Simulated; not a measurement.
# Counting the atoms in a cell of Ga₂Se₃

Ga₂Se₃, orthorhombic, space group Imm2 (No. 44); a = 3.778 Å, b = 11.338 Å and c = 5.408 Å. Cell and atoms were relaxed with PBEsol with D3(BJ) dispersion.

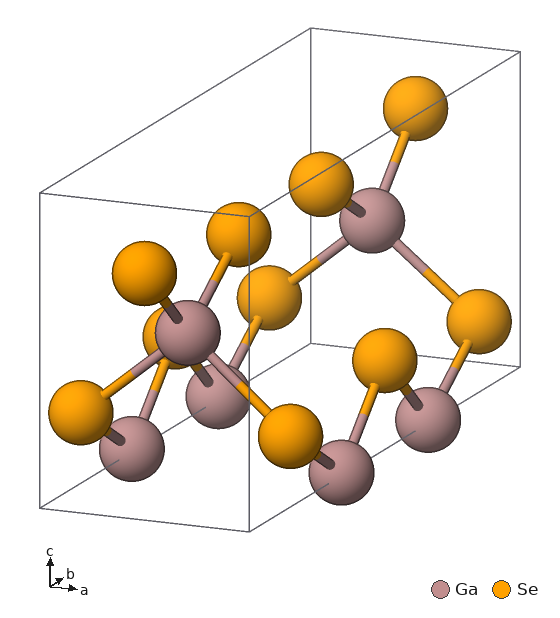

The picture shows more atoms than one cell owns: a corner is shared by eight cells, an edge by four and a face by two. That gives:

| element | place | drawn | share of each | atoms |
| --- | --- | --- | --- | --- |
| Ga | on a face | 4 | 1/2 | 2 |
| Ga | inside | 2 | 1 | 2 |
| Se | on a face | 8 | 1/2 | 4 |
| Se | inside | 2 | 1 | 2 |

So the cell holds 4 Ga and 6 Se, which is two formula units of Ga₂Se₃.

Its volume is 231.63 Å³ and the atoms in it weigh 752.72 u, so the density is 752.72 × 1.6605 / 231.63 = 5.40 g/cm³.

The structure is taken as given: this run doesn't tell whether it is the form that the compound takes at room conditions.

Measured cost: 3 min on 3 threads of Intel Xeon at 2.30GHz, shared host (cell relaxation, PBEsol+D3(BJ), Ga2Se3, 5 atoms, k-mesh 10×10×10, cutoff 420 eV).
